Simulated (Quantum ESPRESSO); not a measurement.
# The (110) face of bcc K (4-atom slab): surface electronic structure, part 5 of 7

How far below the vacuum do the levels of the (110) face of bcc K (4-atom slab) lie, and where along the normal do they sit?

Quantum ESPRESSO 7.5; DFT, PBE, plane waves, ultrasoft GBRV pseudopotentials, scalar-relativistic.

So far. Step 2 (The crystal that the slab is cut from: self-consistent …): The run ends at a pressure of -0.44 GPa. Step 4 (Projected DOS and spectra): At the Fermi level the DOS is 0.79 states/eV a cell, and on the broadened curves K 4p holds 63 % of the total there.

### 6. Self-consistent run

The self-consistent run comes first.

The input, scf.in:

```
&control
  calculation = 'scf'
  prefix = 'pes'
  outdir = './tmp'
  pseudo_dir = './pp'
  tprnfor = .true.
/
&system
  ibrav = 0
  nat = 4
  ntyp = 1
  ecutwfc = 40.0
  ecutrho = 200.0
  occupations = 'smearing'
  nbnd = 34
  smearing = 'fd'
  degauss = 0.00367
/
&electrons
  conv_thr = 2.4e-08
  mixing_beta = 0.3
  electron_maxstep = 120
  mixing_mode = 'local-TF'
/
ATOMIC_SPECIES
K 39.0983 k_pbe_v1.4.uspp.F.UPF
CELL_PARAMETERS angstrom
 4.524982670 0.000000000 0.000000000
 -6.033308710 4.266194380 0.000000000
 0.000000000 0.000000000 24.083898970
ATOMIC_POSITIONS crystal
K 0.999999700 1.000000000 0.730110120
K 0.999999800 0.500000000 0.576703360
K 0.999999700 1.000000000 0.423296620
K 0.999999800 0.500000000 0.269889860
K_POINTS automatic
14 14 1 0 0 0
```

Command:

```
$ OMP_NUM_THREADS=1 mpirun -n 4 pw.x -nk 4 -in scf.in > scf.out
```

Log:

```text
[banner, memory and clock lines left out]
Program PWSCF v.7.5 starts

          URL

     Message from routine setup:
     using ibrav=0 with symmetry is DISCOURAGED, use correct ibrav instead

     G-vector sticks info

     bravais-lattice index     =            0
     lattice parameter (alat)  =       8.5510  a.u.
     unit-cell volume          =    3137.4799 (a.u.)^3
     number of atoms/cell      =            4
     number of atomic types    =            1
     number of electrons       =        36.00
     number of Kohn-Sham states=           34
     kinetic-energy cutoff     =      40.0000  Ry
     charge density cutoff     =     200.0000  Ry
     scf convergence threshold =      2.4E-08
     mixing beta               =       0.3000
     number of iterations used =            8  local-TF  mixing
     Exchange-correlation=  SLA  PW   PBX  PBC
                           (   1   4   3   4   0   0   0)

     celldm(1)=   8.550978  celldm(2)=   0.000000  celldm(3)=   0.000000
     celldm(4)=   0.000000  celldm(5)=   0.000000  celldm(6)=   0.000000

     crystal axes: (cart. coord. in units of alat)
               a(1) = (   1.000000   0.000000   0.000000 )
               a(2) = (  -1.333333   0.942809   0.000000 )
               a(3) = (   0.000000   0.000000   5.322429 )

     reciprocal axes: (cart. coord. in units 2 pi/alat)
               b(1) = (  1.000000  1.414213 -0.000000 )
               b(2) = (  0.000000  1.060660  0.000000 )
               b(3) = (  0.000000 -0.000000  0.187884 )

     PseudoPot. # 1 for K  read from file:
     ./pp/k_pbe_v1.4.uspp.F.UPF
     Pseudo is Ultrasoft + core correction, Zval =  9.0
     Generated by new atomic code, or converted to UPF format
     Using radial grid of  841 points,  6 beta functions with:
                l(1) =   0
                l(2) =   0
                l(3) =   1
                l(4) =   1
                l(5) =   2
                l(6) =   2
     Q(r) pseudized with  6 coefficients,  rinner =    1.500   1.500   1.500
                                                       1.500   1.500

     atomic species   valence    mass     pseudopotential
     K                 9.00    39.09830     K ( 1.00)

      4 Sym. Ops., with inversion, found ( 2 have fractional translation)

   Cartesian axes

     site n.     atom                  positions (alat units)
         1        K      tau(   1) = (  -0.3333333   0.9428090   3.8859593  )
         2        K      tau(   2) = (   0.3333333   0.4714045   3.0694627  )
         3        K      tau(   3) = (  -0.3333333   0.9428090   2.2529662  )
         4        K      tau(   4) = (   0.3333333   0.4714045   1.4364696  )

     number of k points=   100  Fermi-Dirac smearing, width (Ry)=  0.0037

     Number of k-points >= 100: set verbosity='high' to print them.

     Dense  grid:   149973 G-vectors     FFT dimensions: (  40,  64, 216)

     Smooth grid:   107141 G-vectors     FFT dimensions: (  36,  60, 192)

     Initial potential from superposition of free atoms

     starting charge      33.9863, renormalised to      36.0000

     negative rho (up, down):  1.088E-04 0.000E+00
     Starting wfcs are   32 randomized atomic wfcs +    2 random wfcs

     per-process dynamical memory:   293.8 Mb

     Self-consistent Calculation

     iteration #  1     ecut=    40.00 Ry     beta= 0.30
     Davidson diagonalization with overlap
     ethr =  1.00E-02,  avg # of iterations = 10.2

     negative rho (up, down):  3.510E-03 0.000E+00

     total energy              =    -228.19933852 Ry
     estimated scf accuracy    <       0.90907642 Ry

     iteration #  2     ecut=    40.00 Ry     beta= 0.30
     Davidson diagonalization with overlap
     ethr =  2.53E-03,  avg # of iterations =  1.1

     negative rho (up, down):  2.357E-02 0.000E+00

     total energy              =    -227.80148510 Ry
     estimated scf accuracy    <       0.61544384 Ry

     iteration #  3     ecut=    40.00 Ry     beta= 0.30
     Davidson diagonalization with overlap
     ethr =  1.71E-03,  avg # of iterations =  2.1

     negative rho (up, down):  2.425E-02 0.000E+00

     total energy              =    -227.93883007 Ry
     estimated scf accuracy    <       0.05786782 Ry

     iteration #  4     ecut=    40.00 Ry     beta= 0.30
     Davidson diagonalization with overlap
     c_bands:  1 eigenvalues not converged
     ethr =  1.61E-04,  avg # of iterations = 13.3

     negative rho (up, down):  2.874E-02 0.000E+00

     total energy              =    -227.93427323 Ry
     estimated scf accuracy    <       0.04278395 Ry

     iteration #  5     ecut=    40.00 Ry     beta= 0.30
     Davidson diagonalization with overlap
     ethr =  1.19E-04,  avg # of iterations =  1.9

     negative rho (up, down):  2.710E-02 0.000E+00

     total energy              =    -227.93243666 Ry
     estimated scf accuracy    <       0.00887519 Ry

     iteration #  6     ecut=    40.00 Ry     beta= 0.30
     Davidson diagonalization with overlap
     c_bands:  2 eigenvalues not converged
     c_bands:  1 eigenvalues not converged
     c_bands:  1 eigenvalues not converged
     ethr =  2.47E-05,  avg # of iterations = 12.6

     negative rho (up, down):  1.413E-02 0.000E+00

     total energy              =    -227.93542985 Ry
     estimated scf accuracy    <       0.00367872 Ry

     iteration #  7     ecut=    40.00 Ry     beta= 0.30
     Davidson diagonalization with overlap
     c_bands:  1 eigenvalues not converged
     c_bands:  1 eigenvalues not converged
     c_bands:  1 eigenvalues not converged
     c_bands:  1 eigenvalues not converged
     c_bands:  1 eigenvalues not converged
     ethr =  1.02E-05,  avg # of iterations = 12.0

     negative rho (up, down):  1.120E-03 0.000E+00

     total energy              =    -227.93305559 Ry
     estimated scf accuracy    <       0.00312048 Ry

     iteration #  8     ecut=    40.00 Ry     beta= 0.30
     Davidson diagonalization with overlap
     c_bands:  1 eigenvalues not converged
     ethr =  8.67E-06,  avg # of iterations = 10.4

     total energy              =    -227.93361172 Ry
     estimated scf accuracy    <       0.00391879 Ry

     iteration #  9     ecut=    40.00 Ry     beta= 0.30
     Davidson diagonalization with overlap
     ethr =  8.67E-06,  avg # of iterations =  2.5

     total energy              =    -227.93361715 Ry
     estimated scf accuracy    <       0.00053530 Ry

     iteration # 10     ecut=    40.00 Ry     beta= 0.30
     Davidson diagonalization with overlap
     c_bands:  1 eigenvalues not converged
     c_bands:  1 eigenvalues not converged
     c_bands:  2 eigenvalues not converged
     c_bands:  2 eigenvalues not converged
     c_bands:  1 eigenvalues not converged
     c_bands:  2 eigenvalues not converged
     c_bands:  1 eigenvalues not converged
     c_bands:  1 eigenvalues not converged
     ethr =  1.49E-06,  avg # of iterations = 13.4

     total energy              =    -227.93383817 Ry
     estimated scf accuracy    <       0.00006674 Ry

     iteration # 11     ecut=    40.00 Ry     beta= 0.30
     Davidson diagonalization with overlap
     c_bands:  2 eigenvalues not converged
     ethr =  1.85E-07,  avg # of iterations =  7.2

     negative rho (up, down):  2.708E-08 0.000E+00

     total energy              =    -227.93386794 Ry
     estimated scf accuracy    <       0.00000746 Ry

     iteration # 12     ecut=    40.00 Ry     beta= 0.30
     Davidson diagonalization with overlap
     ethr =  2.07E-08,  avg # of iterations =  4.7

     total energy              =    -227.93387143 Ry
     estimated scf accuracy    <       0.00000439 Ry

     iteration # 13     ecut=    40.00 Ry     beta= 0.30
     Davidson diagonalization with overlap
     ethr =  1.22E-08,  avg # of iterations =  1.8

     negative rho (up, down):  1.173E-08 0.000E+00

     total energy              =    -227.93387053 Ry
     estimated scf accuracy    <       0.00000320 Ry

     iteration # 14     ecut=    40.00 Ry     beta= 0.30
     Davidson diagonalization with overlap
     ethr =  8.89E-09,  avg # of iterations =  2.0

     negative rho (up, down):  1.765E-08 0.000E+00

     total energy              =    -227.93387073 Ry
     estimated scf accuracy    <       0.00000008 Ry

     iteration # 15     ecut=    40.00 Ry     beta= 0.30
     Davidson diagonalization with overlap
     ethr =  2.27E-10,  avg # of iterations =  6.0

     negative rho (up, down):  1.462E-08 0.000E+00

     End of self-consistent calculation

     Number of k-points >= 100: set verbosity='high' to print the bands.

     the Fermi energy is     0.3210 ev

!    total energy              =    -227.93387091 Ry
     estimated scf accuracy    <       0.00000001 Ry
     smearing contrib. (-TS)   =      -0.00198261 Ry
     internal energy E=F+TS    =    -227.93188830 Ry

     The total energy is F=E-TS. E is the sum of the following terms:
     one-electron contribution =    -438.77888153 Ry
     hartree contribution      =     218.81404776 Ry
     xc contribution           =     -35.84450652 Ry
     ewald contribution        =      27.87745199 Ry

     convergence has been achieved in  15 iterations

     negative rho (up, down):  1.462E-08 0.000E+00

     Forces acting on atoms (cartesian axes, Ry/au):

     atom    1 type  1   force =     0.00000000    0.00000000    0.00015683
     atom    2 type  1   force =     0.00000000    0.00000000    0.00036002
     atom    3 type  1   force =     0.00000000    0.00000000   -0.00036002
     atom    4 type  1   force =     0.00000000    0.00000000   -0.00015683

     Total force =     0.000555     Total SCF correction =     0.000056
     SCF correction compared to forces is large: reduce conv_thr to get better values

     XML data file, charge density, pseudopotentials, collected wavefunctions

                                        0.00s GPU  (    2926 calls)
```

Run time: 5.2 min. Hardware: 4 MPI ranks of Intel Xeon 6975P-C (Granite Rapids), shared host.

Numbers from this step:

```yaml
free_energy: -3101.1983 eV
fermi_energy: 0.3210 eV
```

### 7. Planar potential and vacuum level

pp.x writes the bare plus Hartree potential and average.x takes its planar mean, whose flat part in the vacuum is the vacuum level.

The input, pp.in:

```
&inputpp
  prefix = 'pes'
  outdir = './tmp'
  filplot = 'v.dat'
  plot_num = 11
/
```

The input, average.in:

```
1
v.dat
1.0
400
3
3.779
```

Command:

```
$ OMP_NUM_THREADS=1 pp.x -in pp.in > pp.out
$ OMP_NUM_THREADS=1 average.x < average.in > average.out
```

Log:

```text
[banner, memory and clock lines left out]
Program POST-PROC v.7.5 starts

          URL

     ./tmp/pes.save/

     IMPORTANT: XC functional enforced from input :
     Exchange-correlation= PBE
                           (   1   4   3   4   0   0   0)
     Any further DFT definition will be discarded
     Please, verify this is what you really want

     G-vector sticks info

     negative rho (up, down):  1.462E-08 0.000E+00

     Calling punch_plot, plot_num =  11
     Writing data to file  v.dat
     Message from routine chdens:
     namelist plot not found or invalid, exiting
```

Wall time 3.6 s (1 MPI rank).

Numbers from this step:

| Item | Value |
| --- | --- |
| work function, upper face | 2.396 eV |
| work function, lower face | 2.396 eV |

The planar mean, electrostatic potential oscillates, so the rows of the table below give means over windows of 2 Å about each position, cut where the curve ends. Its maxima inside the range that stand out by 2 % of the span (Å: eV): 8.3: 1.84, 12.0: 1.83, 15.8: 1.84. Its minima: 6.5: -7.92, 10.2: -7.82, 13.9: -7.82, 17.6: -7.92.

From the Fermi level. Table of planar mean, electrostatic potential by z; means over each step:

```
z (Å)  planar mean, electrostatic potential (eV)
    0                                       2.40
    2                                       2.38
    4                                       2.04
    6                                      -3.14
    8                                      0.917
   10                                      -3.39
   12                                       1.25
   14                                      -3.43
   16                                       1.07
   18                                      -3.30
   20                                       2.00
   22                                       2.38
   24                                       2.40
```

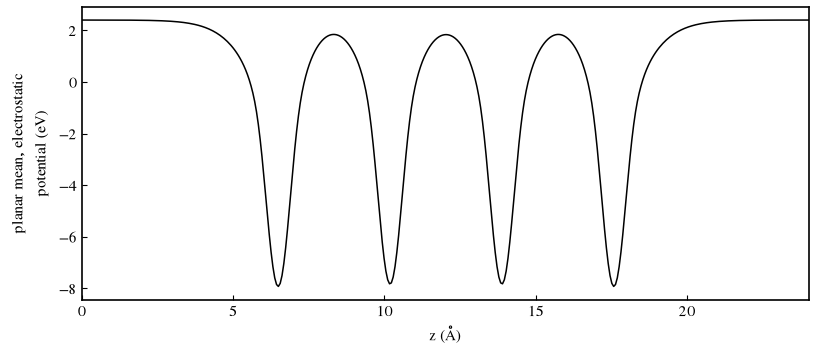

Planar mean, electrostatic potential against z.

(Part 5 of 7 ends here.)

[Logs are printed without paths, hosts, clocks, repeated set-up lines and the standing remarks that a program may print on its own settings, such as how far it seeks lower states.]

[Hosts, paths, dates, database ids (printed as entryN), source tags and the programs' standing remarks are cut or masked in the printed files.]

[Maps of the electrostatic potential energy from the unnamed code leave out the sawtooth potential of an applied field or a dipole correction, so their vacuum need not be flat; work functions include it.]
